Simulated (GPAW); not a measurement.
# Collinear magnetic orders of NaFeAs with GPAW, part 2 of 2

A self-consistent run ends on one state, which hangs on the start. Several orders of NaFeAs are started in GPAW and their energies compared.

GPAW 26.7.0; PBE; plane waves with GPAW's PAW setups, scalar-relativistic.

So far. Step 2 (Order 1, typed as ferro ++): After 17 cycles the largest moment stands at 2.20 μB.

## 3. Order 2, typed as antiferro q=(1/2,1/2,0) +-+-

Another pattern of signs weighs the neighbour shells otherwise.

This order needs a doubled cell of 12 atoms. Its mesh is chosen so that both cells sample the same points.

File order2.py:

```python
import json
import numpy as np
from ase import Atoms
from ase.parallel import paropen, parprint
from gpaw import GPAW

atoms = Atoms(['Na', 'Na', 'Na', 'Na', 'Fe', 'Fe', 'Fe', 'Fe', 'As', 'As', 'As', 'As'],
    cell=[[7.75353544, 0.0, 0.0],
         [3.87676772, 3.87676772, 0.0],
         [0.0, 0.0, 7.32216623]],
    scaled_positions=[[0.75, 0.5, 0.3571843],
         [0.25, 0.5, 0.3571843],
         [0.25, 0.0, 0.6428157],
         [0.75, 0.0, 0.6428157],
         [0.0, 0.0, 0.0],
         [0.5, 0.0, 0.0],
         [0.0, 0.5, 0.0],
         [0.5, 0.5, 0.0],
         [0.25, 0.0, 0.21371917],
         [0.75, 0.0, 0.21371917],
         [0.75, 0.5, 0.78628083],
         [0.25, 0.5, 0.78628083]],
    pbc=True,
    magmoms=[0.0, 0.0, 0.0, 0.0, 2.8, -2.8, 2.8, -2.8, 0.0, 0.0, 0.0, 0.0])
atoms.calc = GPAW(mode={'name': 'pw', 'ecut': 700},
    xc='PBE',
    kpts={'size': (5, 10, 6), 'gamma': True},
    occupations={'name': 'fermi-dirac', 'width': 0.1},
    convergence={'density': 1e-05, 'energy': 1e-05},
    maxiter=200,
    symmetry={'tolerance': 1e-4},
    txt='order2.txt')
e = atoms.get_potential_energy(force_consistent=True)
res = {'free_energy': e, 'energy_sigma0': atoms.get_potential_energy(), 'fermi_energy': atoms.calc.get_fermi_level()}
res['moments'] = atoms.get_magnetic_moments().tolist()
res['total'] = atoms.get_magnetic_moment()
parprint('site moments (muB):', np.round(res['moments'], 3))
parprint(f"total moment: {res['total']:.3f} muB")
parprint(f'free energy: {e:.6f} eV')
atoms.calc.write('order2.gpw')
with paropen('results.json', 'w') as f:
    json.dump(res, f)
```

Launch:

```console
$ OMP_NUM_THREADS=1 mpirun -n 4 gpaw python order2.py > order2.log
```

Numbers of over 12 decimals in the logs are rounded to 6 here.

Output:

```text
site moments (muB): [ 0.     0.     0.     0.     2.328 -2.328  2.328 -2.328  0.     0.
  0.     0.   ]
total moment: 0.000 muB
free energy: -63.536473 eV

--- order2.txt ---
Input parameters:
  mode=PW(ecut=700),
  convergence={'density': 1e-05, 'energy': 1e-05},
  kpts=MonkhorstPack(size=(5, 10, 6), gamma=True),
  maxiter=200,
  occupations=Occupations(name='fermi-dirac', width=0.1),
  symmetry=Symmetry(tolerance=0.0001),
  xc=XC(name='PBE')

Diagonalizing LCAO Hamiltonian
Converting LCAO to pw mode

                  As        As

            Na        Na

                  Na        Na

            As        As
             Fe        Fe
       Fe        Fe

Atoms  # Å, Bohr magnetons
|    | symbol |        x |        y |        z |    initial magnetic moments |
|----|--------|----------|----------|----------|-----------------------------|
|  0 |     Na | 7.753535 | 1.938384 | 2.615363 | ( 0.0000,  0.0000,  0.0000) |
|  1 |     Na | 3.876768 | 1.938384 | 2.615363 | ( 0.0000,  0.0000,  0.0000) |
|  2 |     Na | 1.938384 | 0.000000 | 4.706803 | ( 0.0000,  0.0000,  0.0000) |
|  3 |     Na | 5.815152 | 0.000000 | 4.706803 | ( 0.0000,  0.0000,  0.0000) |
|  4 |     Fe | 0.000000 | 0.000000 | 0.000000 | ( 0.0000,  0.0000,  2.8000) |
|  5 |     Fe | 3.876768 | 0.000000 | 0.000000 | ( 0.0000,  0.0000, -2.8000) |
|  6 |     Fe | 1.938384 | 1.938384 | 0.000000 | ( 0.0000,  0.0000,  2.8000) |
|  7 |     Fe | 5.815152 | 1.938384 | 0.000000 | ( 0.0000,  0.0000, -2.8000) |
|  8 |     As | 1.938384 | 0.000000 | 1.564887 | ( 0.0000,  0.0000,  0.0000) |
|  9 |     As | 5.815152 | 0.000000 | 1.564887 | ( 0.0000,  0.0000,  0.0000) |
| 10 |     As | 7.753535 | 1.938384 | 5.757279 | ( 0.0000,  0.0000,  0.0000) |
| 11 |     As | 3.876768 | 1.938384 | 5.757279 | ( 0.0000,  0.0000,  0.0000) |

Unit cell  # Å
| periodic |        x |        y |        z |  lengths |    angles |
|----------|----------|----------|----------|----------|-----------|
|      yes | 7.753535 | 0.000000 | 0.000000 | 7.753535 | 90.000000 |
|      yes | 3.876768 | 3.876768 | 0.000000 | 5.482577 | 90.000000 |
|      yes | 0.000000 | 0.000000 | 7.322166 | 7.322166 | 45.000000 |

Number of symmetries: 2

BZ-sampling:
  Number of BZ points: 300
  Number of IBZ points: 104

  Monkhorst-Pack size: [5, 10, 6]
  Monkhorst-Pack shift: [0.0, 0.05, 0.083333]

Plane wave coefficients: 9288
Cutoff: 700.0 eV

Spin-components: 2 (collinear spins)
Bands:           52
Projectors:      64
Spin-degeneracy: 1
Datatype:        complex128

Parallelization:
  kpt:    4
  domain: 1
  band:   1

Density:
  Valence electrons: 80.0
  Components: 2
  Grid points: [48 35 45]
  Charge: 0.0  # |e|

Potential:
  Grid points: [48 35 45]

[... setups left out ...]
Reference energy: -402164.154791  # eV

eigensolver:
  PPCG
  Converge bands: occupied
  niter=2

density mixing:
  MSR1-Mixer
  Pratt-step length: 0.05
  Maximum mixing coefficient: 0.75
  Old densities: 10
  SVD Regularization: 0.005
  Good broyden scale: 1.0
  Trust region scale: 1.0
  Backstep threshold: 4.0
  History deletion threshold: 6.0
  Fourier metric: weight=20.0, sigma=0.015

occupation numbers:
  Fermi-Dirac:
    width: 0.1000  # eV

poisson solver:
  ecut: 5600.0  # eV

xc functional:
  name: PBE with 2 nearest neighbor stencil

convergence criteria:
- Maximum integral of absolute [dens]ity change: 1e-05 electrons / valence electron
- Maximum [total energy] change in last 3 cyles: 1e-05 eV / valence electron
- Maximum integral of absolute [eigenst]ate change: 4e-08 eV^2 / valence electron
maximum number of iterations: 200

SCF iterations
|iter     |      energy | eigst |  dens |  magmom |
|---------|-------------|-------|-------|---------|
|iter:   1|       0s |  -64.712727 | +0.23 |       |  +0.0000|
|iter:   2|      45s |  -63.706991 | -1.07 | -0.97 |  +0.0000|
|iter:   3|      88s |  -63.326116 | -1.49 | -1.12 |  +0.0000|
|iter:   4|     132s |  -63.297239 | -1.73 | -1.26 |  +0.0000|
|iter:   5|     176s |  -63.379374 | -2.45 | -1.49 |  -0.0000|
|iter:   6|     221s |  -63.427315 | -2.61 | -1.73 |  +0.0000|
|iter:   7|     266s |  -63.431962 | -2.96 | -2.06 |  -0.0000|
|iter:   8|     311s |  -63.426902 | -3.33 | -2.06 |  +0.0000|
|iter:   9|     356s |  -63.429140 | -4.11 | -2.64 |  -0.0000|
|iter:  10|     401s |  -63.429747 | -4.70 | -3.06 |  +0.0000|
|iter:  11|     445s |  -63.429886c| -5.39 | -3.52 |  -0.0000|
|iter:  12|     490s |  -63.429866c| -6.18 | -3.75 |  +0.0000|
|iter:  13|     535s |  -63.429850c| -6.63 | -4.11 |  -0.0000|
|iter:  14|     580s |  -63.429842c| -6.95 | -4.18 |  +0.0000|
|iter:  15|     625s |  -63.429839c| -7.12 | -4.07 |  -0.0000|
|iter:  16|     670s |  -63.429835c| -7.17 | -4.65 |  +0.0001|
|iter:  17|     714s |  -63.429833c| -7.25 | -4.06 |  -0.0000|
|iter:  18|     735s |  -63.429828c| -8.10c| -4.91 |  +0.0000|
|iter:  19|     756s |  -63.429825c| -8.28c| -5.22c|  +0.0000|

Converged in 19 steps
Energy contributions relative to reference atoms: (reference = -402164.154791)

Energy contributions:
  Kinetic:          89.556728
  Coulomb:         -78.080594
  Zero:              0.043449
  External:          0.000000
  Xc:              -74.842761
  Entropy:          -0.213295
  Spinorbit:         0.000000
  ----------------------------
  Free energy:     -63.536473
  Extrapolated:    -63.429825

dipole moment: (-89.319865, -51.692434, -71.067843)  # |e|*Ang

Total magnetic moment: (0.000000, 0.000000, 0.000004)

Local magnetic moments
|        x |        y |         z |
|----------|----------|-----------|
| 0.000000 | 0.000000 |  0.000000 |  # Na   0
| 0.000000 | 0.000000 |  0.000000 |  # Na   1
| 0.000000 | 0.000000 |  0.000000 |  # Na   2
| 0.000000 | 0.000000 |  0.000000 |  # Na   3
| 0.000000 | 0.000000 |  2.328162 |  # Fe   4
| 0.000000 | 0.000000 | -2.328165 |  # Fe   5
| 0.000000 | 0.000000 |  2.328162 |  # Fe   6
| 0.000000 | 0.000000 | -2.328157 |  # Fe   7
| 0.000000 | 0.000000 |  0.000000 |  # As   8
| 0.000000 | 0.000000 |  0.000000 |  # As   9
| 0.000000 | 0.000000 |  0.000000 |  # As  10
| 0.000000 | 0.000000 |  0.000000 |  # As  11

Fermi level: 5.433
Eigenvalues  # (at kpt = [0.000, 0.000, 0.000])
| band index |      eig [eV] | occ [0-1] |      eig [eV] | occ [0-1] |
|------------|---------------|-----------|---------------|-----------|
|          0 |       -18.927 |     1.000 |       -18.927 |     1.000 |
|        ... |               |           |               |           |
|         31 |         3.634 |     1.000 |         3.634 |     1.000 |
|         32 |         3.767 |     1.000 |         3.767 |     1.000 |
|         33 |         3.769 |     1.000 |         3.769 |     1.000 |
|         34 |         4.297 |     1.000 |         4.297 |     1.000 |
|         35 |         4.353 |     1.000 |         4.353 |     1.000 |
|         36 |         4.390 |     1.000 |         4.390 |     1.000 |
|         37 |         4.503 |     1.000 |         4.503 |     1.000 |
|         38 |         4.896 |     0.995 |         4.896 |     0.995 |
|         39 |         5.506 |     0.325 |         5.506 |     0.325 |
|         40 |         5.639 |     0.113 |         5.639 |     0.113 |
|         41 |         5.898 |     0.009 |         5.898 |     0.009 |
|         42 |         6.126 |     0.001 |         6.126 |     0.001 |
|         43 |         6.291 |     0.000 |         6.291 |     0.000 |
|         44 |         6.317 |     0.000 |         6.317 |     0.000 |
|         45 |         6.546 |     0.000 |         6.546 |     0.000 |
|         46 |         6.844 |     0.000 |         6.844 |     0.000 |
|        ... |               |           |               |           |
|         51 |         8.811 |     0.000 |         8.811 |     0.000 |

No gap
No difference between direct/indirect transitions
```

It took 14 min on 4 MPI ranks of Arm Neoverse V2, shared host; peak memory 3.4 GiB; 55 min of CPU time.

Spin moment in the augmentation sphere by atom:

| atom | spin moment in the augmentation sphere (μB) |
| --- | --- |
| Na1 | 0.00 |
| Na2 | 0.00 |
| Na3 | 0.00 |
| Na4 | 0.00 |
| Fe5 | 2.33 |
| Fe6 | -2.33 |
| Fe7 | 2.33 |
| Fe8 | -2.33 |
| As9 | 0.00 |
| As10 | 0.00 |
| As11 | 0.00 |
| As12 | 0.00 |

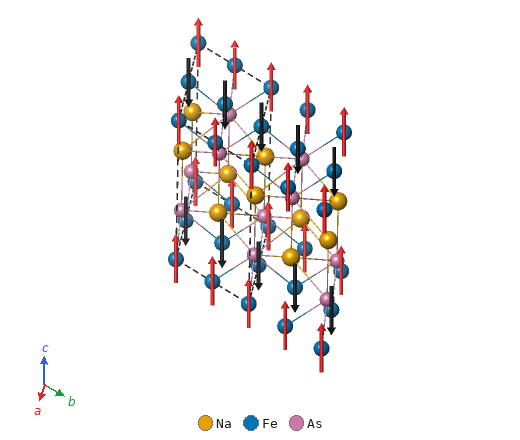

Spin moment in the augmentation sphere as arrows, the longest 2.33 μB. Up and down stand for the sign. Arrows give size and sign along the axis of quantisation, drawn up and down the page. The two directions have two colours. Bonds to atoms that aren't drawn are left out. 1×2×1 cells are drawn. Some periodic images of atoms are drawn too.

This step gave:

```
magnetization : 0 μB
final state   : antiferromagnetic
```

It lies 81.8 meV a seeded atom under the first start, and its largest moment is 2.33 μB against 2.20 μB.

## 4. Start 3: no spin polarisation

This run holds no moments, which gives a state to set the others against.

File nospin.py:

```python
import json
import numpy as np
from ase import Atoms
from ase.parallel import paropen, parprint
from gpaw import GPAW

atoms = Atoms(['Na', 'Na', 'Fe', 'Fe', 'As', 'As'],
    cell=[[3.87676772, 0.0, 0.0],
         [0.0, 3.87676772, 0.0],
         [0.0, 0.0, 7.32216623]],
    scaled_positions=[[0.0, 0.5, 0.3571843],
         [0.5, 0.0, 0.6428157],
         [0.0, 0.0, 0.0],
         [0.5, 0.5, 0.0],
         [0.5, 0.0, 0.21371917],
         [0.0, 0.5, 0.78628083]],
    pbc=True)
atoms.calc = GPAW(mode={'name': 'pw', 'ecut': 700},
    xc='PBE',
    kpts={'size': (10, 10, 6), 'gamma': True},
    occupations={'name': 'fermi-dirac', 'width': 0.1},
    convergence={'density': 1e-05, 'energy': 1e-05},
    maxiter=200,
    symmetry={'tolerance': 1e-4},
    txt='nospin.txt')
e = atoms.get_potential_energy(force_consistent=True)
res = {'free_energy': e, 'energy_sigma0': atoms.get_potential_energy(), 'fermi_energy': atoms.calc.get_fermi_level()}
parprint(f'free energy: {e:.6f} eV')
atoms.calc.write('nospin.gpw')
with paropen('results.json', 'w') as f:
    json.dump(res, f)
```

Launch:

```console
$ OMP_NUM_THREADS=1 mpirun -n 4 gpaw python nospin.py > nospin.log
```

Output:

```text
free energy: -31.164540 eV

--- nospin.txt ---
Input parameters:
  mode=PW(ecut=700),
  convergence={'density': 1e-05, 'energy': 1e-05},
  kpts=MonkhorstPack(size=(10, 10, 6), gamma=True),
  maxiter=200,
  occupations=Occupations(name='fermi-dirac', width=0.1),
  symmetry=Symmetry(tolerance=0.0001),
  xc=XC(name='PBE')

Diagonalizing LCAO Hamiltonian
Converting LCAO to pw mode
   .---------.
  /|         |
[...]
|        ... |               |           |
|          9 |         1.809 |     2.000 |
|         10 |         2.544 |     2.000 |
|         11 |         2.544 |     2.000 |
|         12 |         3.345 |     2.000 |
[...]
|         22 |         6.739 |     0.000 |
|         23 |         7.541 |     0.000 |
|         24 |         7.541 |     0.000 |
|        ... |               |           |
|         27 |        10.360 |     0.000 |

No gap
No difference between direct/indirect transitions

[key lines of the parts left out:]
Free energy:     -31.164540
Converged in 14 steps
dipole moment: (-25.848121, -25.848121, -35.548136)  # |e|*Ang
Fermi level: 5.382
```

It took 49 s on 4 MPI ranks; peak memory 1.1 GiB; 3.2 min of CPU time.

Numbers from this step:

| Quantity | Value |
| --- | --- |
| final state | non-magnetic (no spin polarisation) |

It lies 220 meV a seeded atom over the first start.

## 5. Ranking

These are free energies at a smearing of 0.1 eV, so its entropy term is in the differences. They are divided by the number of seeded atoms, so that cells of unlike size compare. Wavevectors q in the names are fractions of the reciprocal vectors of the first run's cell.

Orders:

| start | final state | typed order kept | energy over the lowest (meV a seeded atom) | largest site moment (μB) | net moment (μB a primitive cell) | mesh matched | CPU time (s) |
| --- | --- | --- | --- | --- | --- | --- | --- |
| ferro ++ | ferromagnetic | yes | 81.78 | 2.2 | 4.463 | yes | 531.5 |
| antiferro q=(1/2,1/2,0) +-+- | antiferromagnetic | yes | 0 | 2.328 | 0 | yes | 3278 |
| no spin polarisation | non-magnetic | - | 301.8 | 0 | 0 | yes | 194 |

## 6. Summary of results

- lowest state found: antiferromagnetic (typed antiferro q=(1/2,1/2,0) +-+-)
- largest site moment: 2.33 μB
- next state: ferromagnetic, 81.8 meV a seeded atom higher
- energy gained by spin polarisation: 302 meV a seeded atom

**Reading.** The lowest state found is antiferromagnetic, reached from the start antiferro q=(1/2,1/2,0) +-+-, with moments up to 2.33 μB. The next state costs 82 meV a seeded atom. This is the lowest of 3 finished starts, no proof of the ground state.

[Logs and program files are shortened in this print: banners, set-up blocks, solver, clock and traceback lines can be left out without a mark of their own.]

[Logs are printed without paths, hosts, clocks, repeated set-up lines and the standing remarks that a program may print on its own settings, such as how far it seeks lower states.]

[Hosts, paths, dates, database ids (printed as entryN), source tags and the programs' standing remarks are cut or masked in the printed files.]

[Where a cell is said to come from a database of computed structures, the database is the Materials Project.]
